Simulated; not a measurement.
# A sum rule for ZnSe

Stilleite (ZnSe) in the cubic space group F4̄3m; a = 5.668 Å. The response was computed with PBE, from independent transitions between the bands, on a mesh of 8 × 8 × 8 k-points, with Gaussian lines of 0.25 eV full width.

All transitions between bands add to the electrons' share of the dielectric constant, ε∞, each weighted by the inverse of its energy.

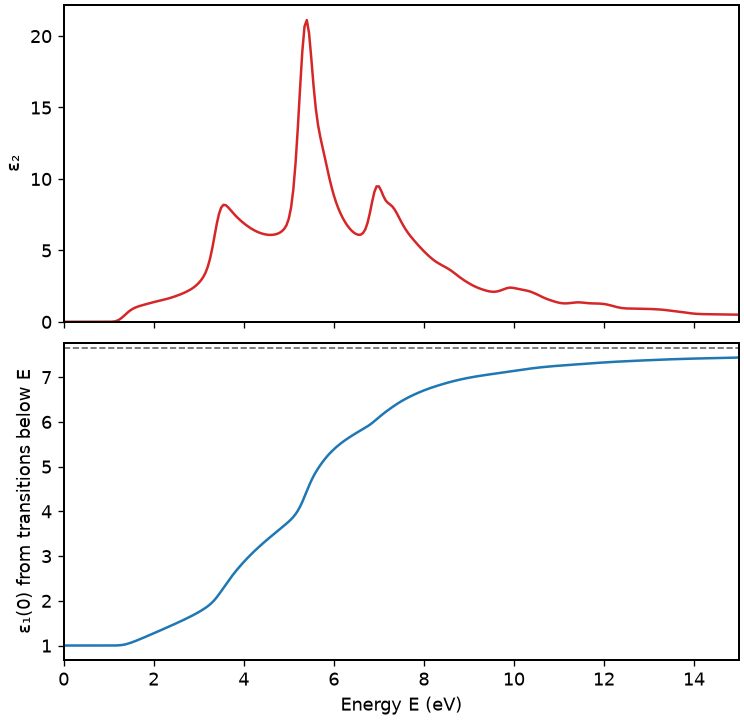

The lower curve adds up the transitions by ε₁(0) = 1 + (2/π) ∫ ε₂(E)/E dE, from zero to the energy on the axis. The dashed line marks where the run's own curve of ε₁ starts, 7.66. Half of what exceeds 1 is reached at 5.4 eV; transitions above 8 eV add 0.96. The integral ends at 7.44, so a small part comes from transitions beyond the plot. Weighted with E instead of 1/E, the same integral counts electrons: up to 15 eV it comes to 7.4 electrons for each ZnSe.

Without local fields ε∞ as a rule comes out larger than with them. The attraction between electron and hole is left out; it would move strength to lower energies. PBE as a rule gives too small a gap, and with it too large a dielectric constant.

Run time: 6.8 s on 4 threads of Arm Neoverse V1, shared host (SCF and optical response, PBE, ZnSe, 2 atoms, k-mesh 7×7×7, cutoff 420 eV, dense mesh 8×8×8).
